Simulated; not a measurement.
# Density of states and valence spectrum of ZrIr₃

ZrIr₃, cubic, space group Pm3̄m (No. 221), with a = 3.940 Å. Calculated with the LDA functional (a plane-wave cutoff of 420 eV and 8 × 8 × 8 k-points); the density of states was taken on 12 × 12 × 12 k-points. Each shell's density of states is weighted with its atomic cross section and broadened (Gaussian of 0.35 eV, Lorentzian of 0.1 eV growing by 0.05 eV per eV of depth).

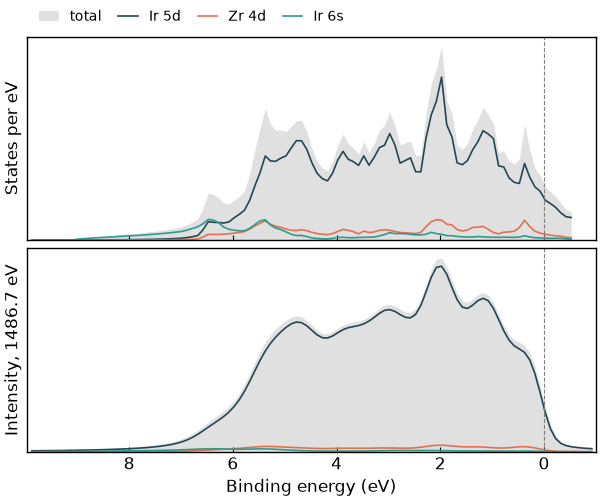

Of the filled states in the plot 76 % are Ir 5d, but they give 95 % of the intensity that these states yield at 1486.7 eV, since their cross section per electron is the larger one. In the plot the spectrum peaks at 1.2 eV (Ir 5d, 96 %), 2.0 eV (Ir 5d, 96 %), 3.0 eV (Ir 5d, 96 %) and 4.8 eV (Ir 5d, 95 %). Another strong line lies outside the plot: Zr 4p at 26.2 eV.

The levels are Kohn–Sham ones, so measured peaks can lie elsewhere, and satellites and background are missing. The run has no spin–orbit coupling, which matters for Ir.

Cost of the run (SCF, states at listed k-points, bands and DOS, LDA, ZrIr3, 4 atoms, k-mesh 8×8×8, cutoff 420 eV, dense mesh 12×12×12): 3.3 s of wall time on 4 threads of Intel Xeon Platinum 8559C (Emerald Rapids), shared host.
